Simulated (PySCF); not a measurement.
# C3H7NO2: NMR shifts at several levels of theory

Aim: compute the NMR shifts of C3H7NO2 (`CCC[N+](=O)[O-]`) at several levels, and see how far they spread and what each costs.

Programs: PySCF 2.14.0, with density-fitted response routines of our own. Each step states its level of theory. These are calculated values for one molecule in the gas phase, unless marked as measured. Atoms count from 0, in the outputs and in this text.

**Measured values to compare with.**

From Pretsch, Buehlmann, Badertscher, Structure Determination of Organic Compounds, 4th ed. (2009), for a solution: ¹³C shift of C2 against TMS 77.4 ppm; ¹³C shift of C1 against TMS 21.2 ppm; ¹³C shift of C0 against TMS 10.8 ppm; ¹H shift of H11, H12 against TMS 4.28 ppm; ¹H shift of H9, H10 against TMS 2.01 ppm; ¹H shift of H6, H7, H8 against TMS 1.03 ppm.

How close the calculation comes is told below.

## (1) Starting geometry

13 atoms, charge 0, multiplicity 1; geometry from: GFN2-xTB. The atoms were then displaced at random by about 0.01 Å, so the start is not that level's minimum.

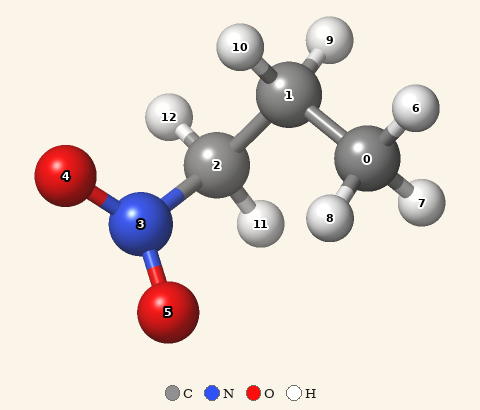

The starting geometry (carbon grey, nitrogen blue, oxygen red, hydrogen white), atoms numbered; sticks join atoms by distance.

## (2) Geometry optimisation at PBE0-D3(BJ)/def2-SVP

What the job is given:

```
{"job": {"xc": "PBE0", "basis": "def2-SVP", "d3": "d3bj", "grid": 1, "shake": 0.01, "kind": "geom"}, "charge": 0, "multiplicity": 1}
C     -1.418140     0.436510     0.189920
C     -0.508480    -0.737150     0.052610
C      0.796780    -0.360090    -0.638470
N      1.638490     0.476900     0.289400
O      2.248220    -0.107970     1.124120
O      1.524770     1.677590     0.166270
H     -2.324920     0.175070     0.730710
H     -1.718740     0.830430    -0.801000
H     -0.962180     1.284570     0.739790
H     -0.986510    -1.515230    -0.527040
H     -0.288780    -1.152110     1.048300
H      0.635220     0.219990    -1.529860
H      1.370060    -1.245400    -0.855070
```

Started as:

```console
$ OMP_NUM_THREADS=1 python probes_run.py task.json out
```

One launch serves the whole session: the jobs run in the order shown.

The program printed:

```text
step   0  E = -323.04848621  max force = 0.032442
step   1  E = -323.05202192  max force = 0.008297
step   2  E = -323.05219392  max force = 0.005182
step   3  E = -323.05226328  max force = 0.003171
step   4  E = -323.05231451  max force = 0.004841
step   5  E = -323.05238163  max force = 0.002522
step   6  E = -323.05244224  max force = 0.001721
step   7  E = -323.05251013  max force = 0.000429
step   8  E = -323.05253868  max force = 0.000668
step   9  E = -323.05258744  max force = 0.002434
step  10  E = -323.05253324  max force = 0.005192
step  11  E = -323.05270825  max force = 0.003990
step  12  E = -323.05281954  max force = 0.002229
step  13  E = -323.05292999  max force = 0.000631
step  14  E = -323.05294982  max force = 0.000821
step  15  E = -323.05297551  max force = 0.000556
step  16  E = -323.05298230  max force = 0.000258
optimisation converged
```

Run time: 70 s. Hardware: 1 thread of Arm Neoverse V2, shared host; peak memory 0.52 GiB.

The steps of the relaxation: (the energy doesn't fall at every step)

| step | energy from step 0 (eV) | largest force component (eV/Å) |
| --- | --- | --- |
| 0 | 0.0000 | 1.6682 |
| 1 | -0.0962 | 0.4266 |
| 2 | -0.1009 | 0.2665 |
| 3 | -0.1028 | 0.1631 |
| 4 | -0.1042 | 0.2489 |
| 5 | -0.1060 | 0.1297 |
| 6 | -0.1076 | 0.0885 |
| 7 | -0.1095 | 0.0221 |
| 8 | -0.1103 | 0.0343 |
| 9 | -0.1116 | 0.1252 |
| 10 | -0.1101 | 0.2670 |
| 11 | -0.1149 | 0.2052 |
| 12 | -0.1179 | 0.1146 |
| 13 | -0.1209 | 0.0324 |
| 14 | -0.1215 | 0.0422 |
| 15 | -0.1222 | 0.0286 |
| 16 | -0.1223 | 0.0133 |

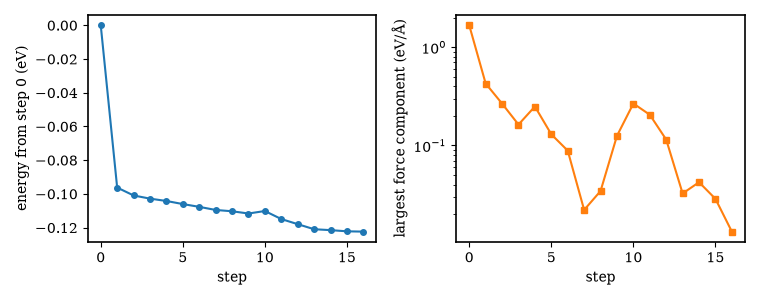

Energy and force, step by step.

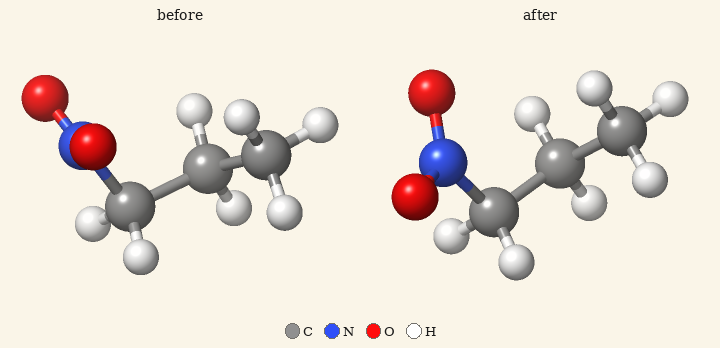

Before and after, at one scale.

Close pairs (by a distance rule), those that changed most:

| bond | before (Å) | after (Å) | change (Å) |
| --- | --- | --- | --- |
| C0–C1 | 1.491 | 1.520 | +0.029 |
| C2–H12 | 1.077 | 1.101 | +0.024 |
| C2–H11 | 1.076 | 1.098 | +0.022 |
| N3–O4 | 1.188 | 1.209 | +0.021 |
| C1–H9 | 1.082 | 1.103 | +0.021 |
| C1–C2 | 1.524 | 1.512 | -0.012 |
| C0–H6 | 1.088 | 1.100 | +0.012 |
| C0–H8 | 1.109 | 1.101 | -0.008 |

The end geometry stands in the next job.

| at the end point | value |
| --- | --- |
| point group (found at 0.08 Å tolerance) | C1 |
| rotational constants (GHz, main isotopes) | 6.651, 2.427, 2.276 |
| dipole moment (D) | 3.56 |

## (3) Shielding tensors: WP04/pcSseg-1

What the job is given:

```
{"job": {"kind": "nmr", "xc": "WP04", "basis": "pcSseg-1", "pop": false}, "charge": 0, "multiplicity": 1}
C     -1.392705     0.283732     0.560593
C     -0.421603    -0.790801     0.099060
C      0.691813    -0.267158    -0.779513
N      1.597939     0.688079    -0.056261
O      1.792097     0.491221     1.120868
O      2.098052     1.567601    -0.715434
H     -2.211458    -0.154137     1.149626
H     -1.841774     0.816774    -0.292548
H     -0.887968     1.024804     1.198781
H     -0.951667    -1.564176    -0.481052
H      0.028775    -1.297856     0.965591
H      0.336044     0.283268    -1.659903
H      1.359642    -1.073278    -1.120137
```

Level: GIAO WP04/pcSseg-1 NMR shielding, non-relativistic, gas phase.

The program printed:

```text
coarse grid: 10832 points
cycle   1  E = -330.2648480181  dE =  1.003e+00  |g| = 1.423e+00  |ddm| = 3.215e+00
cycle   2  E = -329.3881062367  dE =  8.767e-01  |g| = 2.693e+00  |ddm| = 2.243e+00
cycle   3  E = -330.6061170267  dE = -1.218e+00  |g| = 2.382e-01  |ddm| = 1.590e+00
cycle   4  E = -330.6126234610  dE = -6.506e-03  |g| = 1.786e-01  |ddm| = 2.693e-01
cycle   5  E = -330.6156083089  dE = -2.985e-03  |g| = 1.366e-01  |ddm| = 1.683e-01
cycle   6  E = -330.6191551675  dE = -3.547e-03  |g| = 1.548e-02  |ddm| = 8.749e-02
cycle   7  E = -330.6192045945  dE = -4.943e-05  |g| = 3.359e-03  |ddm| = 1.203e-02
cycle   8  E = -330.6192067713  dE = -2.177e-06  |g| = 6.500e-04  |ddm| = 2.897e-03
final grid: 104640 points
cycle   9  E = -330.7011143600  dE = -3.669e-05  |g| = 1.126e-02  |ddm| = 2.584e-02
cycle  10  E = -330.7010581365  dE =  5.622e-05  |g| = 2.087e-02  |ddm| = 1.860e-02
cycle  11  E = -330.7011377547  dE = -7.962e-05  |g| = 2.737e-03  |ddm| = 1.209e-02
cycle  12  E = -330.7011391530  dE = -1.398e-06  |g| = 7.028e-04  |ddm| = 1.757e-03
cycle  13  E = -330.7011391886  dE = -3.558e-08  |g| = 5.606e-04  |ddm| = 7.402e-04
cycle  14  E = -330.7011392496  dE = -6.102e-08  |g| = 4.467e-05  |ddm| = 3.587e-04
cycle  15  E = -330.7011392500  dE = -3.785e-10  |g| = 1.763e-05  |ddm| = 4.338e-05
converged SCF energy = -330.7011392500

GIAO shielding tensors (ppm)
atom      isotropic    diamagn.    paramagn.     s11        s22        s33       span
  0 C      158.189     248.145     -89.956    145.439    156.515    172.613     27.174
  1 C      147.867     249.036    -101.168    140.655    146.450    156.497     15.842
  2 C       92.737     250.403    -157.666     52.433     82.496    143.280     90.847
  3 N     -164.159     314.194    -478.353   -295.303   -231.747     34.572    329.874
  4 O     -349.030     401.367    -750.397   -752.644   -471.634    177.188    929.831
  5 O     -376.481     398.593    -775.074   -779.121   -474.742    124.421    903.542
  6 H       30.453      28.514       1.939     26.502     27.935     36.922     10.420
  7 H       30.818      30.404       0.413     27.068     28.832     36.553      9.485
  8 H       30.424      30.960      -0.536     26.440     29.733     35.099      8.659
  9 H       30.261      30.090       0.172     26.202     28.700     35.883      9.681
 10 H       29.213      30.778      -1.565     26.012     27.178     34.448      8.436
 11 H       27.684      31.121      -3.437     24.827     27.577     30.648      5.821
 12 H       27.502      28.956      -1.454     24.948     26.821     30.737      5.789
```

Run time: 8.2 s. Hardware: 1 thread of Arm Neoverse V2, shared host; peak memory 0.72 GiB.

Shifts follow as δ = σ(reference) − σ, with reference shieldings (ppm) from runs at the same level and on the same kind of geometry: ¹H TMS 31.56, ¹³C TMS 172.4, ¹⁵N NH3 246.9, ¹⁷O H2O 317.5. The references are single molecules in the gas phase, so shifts against H2O, NH3, PH3, H3PO4 or CFCl3 are not on the usual liquid scales and can be off by tens of ppm. Atoms listed in one row are averaged.

| atoms | environment | σ (ppm) | δ (ppm) | measured |
| --- | --- | --- | --- | --- |
| C2 | sp3 CH2 bonded to N | 92.7 | 79.7 | 77.4 |
| C1 | sp3 CH2 | 147.9 | 24.6 | 21.2 |
| C0 | methyl carbon | 158.2 | 14.3 | 10.8 |
| H11, H12 | hydrogen on an sp3 CH2 bonded to N | 27.59 | 3.97 | 4.28 |
| H9, H10 | hydrogen on an sp3 CH2 | 29.74 | 1.83 | 2.01 |
| H6, H7, H8 | hydrogen on a methyl carbon | 30.56 | 1.00 | 1.03 |
| N3 | nitro nitrogen | -164.2 | 411.1 | – |
| O4, O5 | oxygen bonded to N | -362.8 | 680.3 | – |

Sources of the measured values: solution, not stated per compound (mostly CDCl3 or CCl4); Pretsch, Buehlmann, Badertscher, Structure Determination of Organic Compounds, 4th ed. (2009), against TMS.

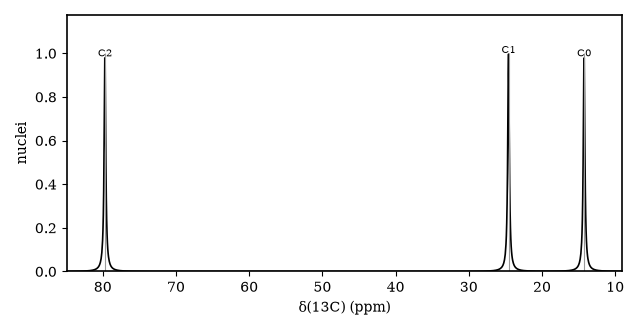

¹³C lines at the computed shifts, without couplings. Lines are broadened to a width of 0.26 ppm (Lorentzian).

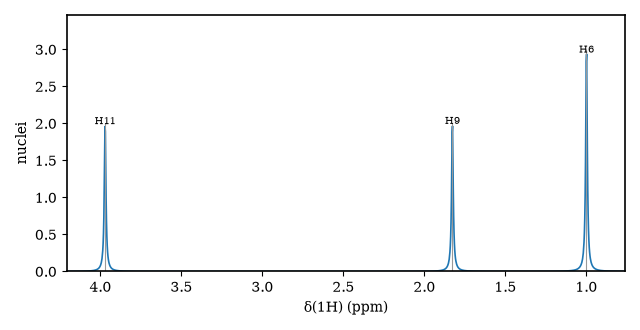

¹H lines at the computed shifts, without couplings. Lines are broadened to a width of 0.01 ppm (Lorentzian).

## (4) Shielding tensors: B97-2/pcSseg-1

Settings changed since step 3:

```diff
@@ -1,2 +1,2 @@
-{"job": {"kind": "nmr", "xc": "WP04", "basis": "pcSseg-1", "pop": false}, "charge": 0, "multiplicity": 1}
+{"job": {"kind": "nmr", "xc": "B97-2", "basis": "pcSseg-1", "pop": false}, "charge": 0, "multiplicity": 1}
 C     -1.392705     0.283732     0.560593
```

Method: GIAO B97-2/pcSseg-1 NMR shielding, non-relativistic, gas phase.

The program printed:

```text
coarse grid: 10832 points
cycle   1  E = -323.2005060489  dE =  1.029e+00  |g| = 1.162e+00  |ddm| = 3.147e+00
cycle   2  E = -322.6773078892  dE =  5.232e-01  |g| = 2.146e+00  |ddm| = 1.751e+00
cycle   3  E = -323.4426973291  dE = -7.654e-01  |g| = 1.143e-01  |ddm| = 1.165e+00
cycle   4  E = -323.4443583219  dE = -1.661e-03  |g| = 7.780e-02  |ddm| = 1.343e-01
cycle   5  E = -323.4455569015  dE = -1.199e-03  |g| = 3.156e-02  |ddm| = 6.573e-02
cycle   6  E = -323.4457261785  dE = -1.693e-04  |g| = 1.050e-02  |ddm| = 2.524e-02
cycle   7  E = -323.4457474205  dE = -2.124e-05  |g| = 1.739e-03  |ddm| = 7.473e-03
cycle   8  E = -323.4457479973  dE = -5.768e-07  |g| = 3.308e-04  |ddm| = 1.692e-03
final grid: 104640 points
cycle   9  E = -323.5002237041  dE = -5.553e-05  |g| = 5.361e-03  |ddm| = 2.453e-02
cycle  10  E = -323.5002200451  dE =  3.659e-06  |g| = 7.105e-03  |ddm| = 8.500e-03
cycle  11  E = -323.5002282476  dE = -8.203e-06  |g| = 1.410e-03  |ddm| = 4.911e-03
cycle  12  E = -323.5002285997  dE = -3.521e-07  |g| = 3.395e-04  |ddm| = 9.476e-04
cycle  13  E = -323.5002286037  dE = -4.032e-09  |g| = 3.100e-04  |ddm| = 3.819e-04
cycle  14  E = -323.5002286218  dE = -1.801e-08  |g| = 4.688e-05  |ddm| = 2.089e-04
cycle  15  E = -323.5002286223  dE = -5.008e-10  |g| = 8.252e-06  |ddm| = 3.939e-05
converged SCF energy = -323.5002286223

GIAO shielding tensors (ppm)
atom      isotropic    diamagn.    paramagn.     s11        s22        s33       span
  0 C      170.889     247.173     -76.284    157.281    169.788    185.598     28.318
  1 C      161.453     247.558     -86.105    154.816    160.521    169.024     14.207
  2 C      107.725     249.051    -141.326     68.906     98.921    155.349     86.442
  3 N     -139.373     311.430    -450.802   -269.820   -202.380     54.082    323.902
  4 O     -306.967     399.237    -706.204   -690.350   -428.826    198.275    888.626
  5 O     -339.777     396.670    -736.447   -722.115   -434.649    137.432    859.547
  6 H       30.238      28.438       1.801     25.891     27.575     37.249     11.358
  7 H       30.674      29.747       0.927     26.664     28.490     36.867     10.203
  8 H       30.234      30.071       0.162     25.917     29.519     35.266      9.350
  9 H       30.064      29.838       0.226     25.616     28.381     36.195     10.579
 10 H       29.045      30.167      -1.122     25.530     26.835     34.770      9.240
 11 H       27.521      30.537      -3.016     24.411     27.522     30.631      6.220
 12 H       27.251      28.834      -1.583     24.467     26.485     30.801      6.333
```

Wall time 8.1 s (1 thread of Arm Neoverse V2, shared host); peak memory 0.72 GiB.

Key values: δ C2 76.0, C1 22.2, C0 12.8, N3 402.3, H11 3.99, H9 1.82 ppm (means over like atoms).

## (5) NMR shieldings: BHandHLYP/pcSseg-1

Settings changed since step 4:

```diff
@@ -1,2 +1,2 @@
-{"job": {"kind": "nmr", "xc": "B97-2", "basis": "pcSseg-1", "pop": false}, "charge": 0, "multiplicity": 1}
+{"job": {"kind": "nmr", "xc": "BHandHLYP", "basis": "pcSseg-1", "pop": false}, "charge": 0, "multiplicity": 1}
 C     -1.392705     0.283732     0.560593
```

Method: GIAO BHandHLYP/pcSseg-1 NMR shielding, non-relativistic, gas phase.

The program printed:

```text
coarse grid: 10832 points
cycle   1  E = -323.1286368621  dE =  1.191e+00  |g| = 1.135e+00  |ddm| = 3.105e+00
cycle   2  E = -322.9235808321  dE =  2.051e-01  |g| = 1.661e+00  |ddm| = 1.370e+00
cycle   3  E = -323.3644118266  dE = -4.408e-01  |g| = 5.428e-02  |ddm| = 8.105e-01
cycle   4  E = -323.3649851681  dE = -5.733e-04  |g| = 3.035e-02  |ddm| = 6.809e-02
cycle   5  E = -323.3652077871  dE = -2.226e-04  |g| = 5.949e-03  |ddm| = 2.698e-02
cycle   6  E = -323.3652180174  dE = -1.023e-05  |g| = 1.418e-03  |ddm| = 5.938e-03
cycle   7  E = -323.3652186279  dE = -6.105e-07  |g| = 6.898e-04  |ddm| = 2.171e-03
final grid: 104640 points
cycle   8  E = -323.4096298601  dE = -1.212e-05  |g| = 3.010e-03  |ddm| = 9.988e-03
cycle   9  E = -323.4096294993  dE =  3.607e-07  |g| = 3.517e-03  |ddm| = 4.150e-03
cycle  10  E = -323.4096318421  dE = -2.343e-06  |g| = 4.678e-04  |ddm| = 2.125e-03
cycle  11  E = -323.4096318791  dE = -3.702e-08  |g| = 1.865e-04  |ddm| = 3.691e-04
cycle  12  E = -323.4096318841  dE = -4.999e-09  |g| = 1.037e-04  |ddm| = 1.637e-04
cycle  13  E = -323.4096318860  dE = -1.892e-09  |g| = 1.411e-05  |ddm| = 6.446e-05
cycle  14  E = -323.4096318861  dE = -5.571e-11  |g| = 4.989e-06  |ddm| = 1.461e-05
converged SCF energy = -323.4096318861

GIAO shielding tensors (ppm)
atom      isotropic    diamagn.    paramagn.     s11        s22        s33       span
  0 C      171.541     246.199     -74.658    157.864    170.769    185.990     28.126
  1 C      162.617     246.532     -83.916    155.575    162.741    169.534     13.959
  2 C      106.754     247.980    -141.226     67.900     96.733    155.628     87.728
  3 N     -183.651     311.260    -494.911   -337.445   -277.187     63.679    401.124
  4 O     -335.913     399.552    -735.465   -733.877   -478.550    204.688    938.565
  5 O     -370.635     397.014    -767.649   -769.678   -488.084    145.858    915.536
  6 H       30.264      28.402       1.862     25.816     27.527     37.450     11.634
  7 H       30.727      29.669       1.058     26.594     28.513     37.074     10.479
  8 H       30.275      29.950       0.324     25.820     29.540     35.463      9.643
  9 H       30.181      29.835       0.345     25.680     28.398     36.465     10.785
 10 H       29.039      30.067      -1.028     25.449     26.778     34.890      9.441
 11 H       27.538      30.344      -2.806     24.397     27.415     30.801      6.404
 12 H       27.388      28.729      -1.341     24.569     26.511     31.084      6.514
```

Wall time 8 s (1 thread of Arm Neoverse V2, shared host); peak memory 0.72 GiB.

In short: δ C2 77.2, C1 21.4, C0 12.4, N3 448.7, H11 3.98, H9 1.83 ppm (means over like atoms).

## (6) Shielding tensors: CAM-B3LYP/pcSseg-1

Settings changed since step 5:

```diff
@@ -1,2 +1,2 @@
-{"job": {"kind": "nmr", "xc": "BHandHLYP", "basis": "pcSseg-1", "pop": false}, "charge": 0, "multiplicity": 1}
+{"job": {"kind": "nmr", "xc": "CAM-B3LYP", "basis": "pcSseg-1", "pop": false}, "charge": 0, "multiplicity": 1}
 C     -1.392705     0.283732     0.560593
```

Method: GIAO CAM-B3LYP/pcSseg-1 NMR shielding, non-relativistic, gas phase.

The program printed:

```text
coarse grid: 10832 points
cycle   1  E = -323.1358084525  dE =  1.179e+00  |g| = 1.219e+00  |ddm| = 3.114e+00
cycle   2  E = -322.8091511529  dE =  3.267e-01  |g| = 1.947e+00  |ddm| = 1.548e+00
cycle   3  E = -323.4017053235  dE = -5.926e-01  |g| = 7.724e-02  |ddm| = 9.227e-01
cycle   4  E = -323.4026221002  dE = -9.168e-04  |g| = 3.879e-02  |ddm| = 7.537e-02
cycle   5  E = -323.4029575983  dE = -3.355e-04  |g| = 7.588e-03  |ddm| = 3.054e-02
cycle   6  E = -323.4029715661  dE = -1.397e-05  |g| = 2.772e-03  |ddm| = 6.793e-03
cycle   7  E = -323.4029726443  dE = -1.078e-06  |g| = 2.170e-03  |ddm| = 3.273e-03
final grid: 104640 points
cycle   8  E = -323.4720822626  dE = -1.753e-05  |g| = 6.414e-03  |ddm| = 1.224e-02
cycle   9  E = -323.4720682154  dE =  1.405e-05  |g| = 1.115e-02  |ddm| = 1.017e-02
cycle  10  E = -323.4720897231  dE = -2.151e-05  |g| = 1.430e-03  |ddm| = 6.638e-03
cycle  11  E = -323.4720901087  dE = -3.856e-07  |g| = 2.663e-04  |ddm| = 9.578e-04
cycle  12  E = -323.4720901178  dE = -9.134e-09  |g| = 1.550e-04  |ddm| = 2.173e-04
cycle  13  E = -323.4720901220  dE = -4.206e-09  |g| = 1.344e-05  |ddm| = 8.113e-05
cycle  14  E = -323.4720901221  dE = -5.343e-11  |g| = 5.292e-06  |ddm| = 1.677e-05
converged SCF energy = -323.4720901221

GIAO shielding tensors (ppm)
atom      isotropic    diamagn.    paramagn.     s11        s22        s33       span
  0 C      170.386     246.192     -75.806    156.106    169.519    185.534     29.428
  1 C      160.646     246.621     -85.974    153.536    160.266    168.137     14.601
  2 C      103.487     248.530    -145.043     62.631     93.840    153.988     91.357
  3 N     -160.934     311.514    -472.447   -301.498   -234.935     53.632    355.130
  4 O     -321.768     400.431    -722.199   -715.582   -449.494    199.772    915.354
  5 O     -357.300     397.778    -755.077   -751.559   -458.349    138.008    889.567
  6 H       30.175      28.341       1.834     25.782     27.511     37.232     11.450
  7 H       30.619      29.689       0.930     26.559     28.436     36.862     10.303
  8 H       30.178      30.032       0.147     25.812     29.481     35.241      9.429
  9 H       30.045      29.761       0.284     25.580     28.366     36.189     10.609
 10 H       28.976      30.101      -1.124     25.431     26.759     34.739      9.307
 11 H       27.460      30.562      -3.102     24.334     27.414     30.632      6.298
 12 H       27.228      28.829      -1.602     24.466     26.460     30.757      6.292
```

Run time: 11 s. Hardware: 1 thread of Arm Neoverse V2, shared host; peak memory 0.72 GiB.

In short: δ C2 79.0, C1 21.8, C0 12.1, N3 428.2, H11 3.98, H9 1.82 ppm (means over like atoms).

## (7) NMR shieldings: wB97X-D/pcSseg-1

Settings changed since step 6:

```diff
@@ -1,2 +1,2 @@
-{"job": {"kind": "nmr", "xc": "CAM-B3LYP", "basis": "pcSseg-1", "pop": false}, "charge": 0, "multiplicity": 1}
+{"job": {"kind": "nmr", "xc": "wB97X-D", "basis": "pcSseg-1", "pop": false}, "charge": 0, "multiplicity": 1}
 C     -1.392705     0.283732     0.560593
```

Level: GIAO wB97X-D/pcSseg-1 NMR shielding, non-relativistic, gas phase.

The program printed:

```text
coarse grid: 10832 points
cycle   1  E = -323.1803277366  dE =  1.206e+00  |g| = 1.211e+00  |ddm| = 3.106e+00
cycle   2  E = -322.9420022713  dE =  2.383e-01  |g| = 1.796e+00  |ddm| = 1.477e+00
cycle   3  E = -323.4469558756  dE = -5.050e-01  |g| = 6.638e-02  |ddm| = 8.456e-01
cycle   4  E = -323.4477546620  dE = -7.988e-04  |g| = 2.857e-02  |ddm| = 6.264e-02
cycle   5  E = -323.4479378034  dE = -1.831e-04  |g| = 7.415e-03  |ddm| = 2.376e-02
cycle   6  E = -323.4479546347  dE = -1.683e-05  |g| = 1.902e-03  |ddm| = 7.843e-03
cycle   7  E = -323.4479560670  dE = -1.432e-06  |g| = 1.071e-03  |ddm| = 3.417e-03
final grid: 104640 points
cycle   8  E = -323.5041455535  dE = -1.800e-04  |g| = 4.422e-03  |ddm| = 3.317e-02
cycle   9  E = -323.5041472467  dE = -1.693e-06  |g| = 4.424e-03  |ddm| = 6.899e-03
cycle  10  E = -323.5041504686  dE = -3.222e-06  |g| = 1.061e-03  |ddm| = 2.573e-03
cycle  11  E = -323.5041506458  dE = -1.772e-07  |g| = 5.239e-04  |ddm| = 1.125e-03
cycle  12  E = -323.5041506953  dE = -4.955e-08  |g| = 2.184e-04  |ddm| = 4.488e-04
cycle  13  E = -323.5041507037  dE = -8.357e-09  |g| = 3.752e-05  |ddm| = 1.638e-04
cycle  14  E = -323.5041507043  dE = -6.362e-10  |g| = 1.321e-05  |ddm| = 7.259e-05
converged SCF energy = -323.5041507043

GIAO shielding tensors (ppm)
atom      isotropic    diamagn.    paramagn.     s11        s22        s33       span
  0 C      172.152     247.192     -75.040    158.619    171.375    186.463     27.844
  1 C      163.039     247.492     -84.453    156.126    162.590    170.401     14.275
  2 C      106.757     249.152    -142.395     66.678     97.037    156.555     89.877
  3 N     -153.478     311.690    -465.167   -290.659   -225.015     55.241    345.899
  4 O     -318.416     399.686    -718.102   -708.784   -445.040    198.577    907.361
  5 O     -352.046     397.202    -749.249   -743.153   -452.119    139.132    882.285
  6 H       30.243      28.435       1.807     25.808     27.523     37.397     11.588
  7 H       30.678      29.743       0.935     26.570     28.473     36.991     10.421
  8 H       30.247      30.070       0.177     25.845     29.509     35.386      9.542
  9 H       30.125      29.893       0.232     25.628     28.367     36.381     10.753
 10 H       29.060      30.185      -1.125     25.489     26.802     34.888      9.399
 11 H       27.523      30.565      -3.042     24.376     27.460     30.734      6.358
 12 H       27.296      28.888      -1.592     24.505     26.507     30.875      6.370
```

Run time: 11 s. Hardware: 1 thread of Arm Neoverse V2, shared host; peak memory 0.75 GiB.

This run: δ C2 77.8, C1 21.5, C0 12.4, N3 417.5, H11 3.97, H9 1.79 ppm (means over like atoms).

(Part 1 of 2 ends here.)
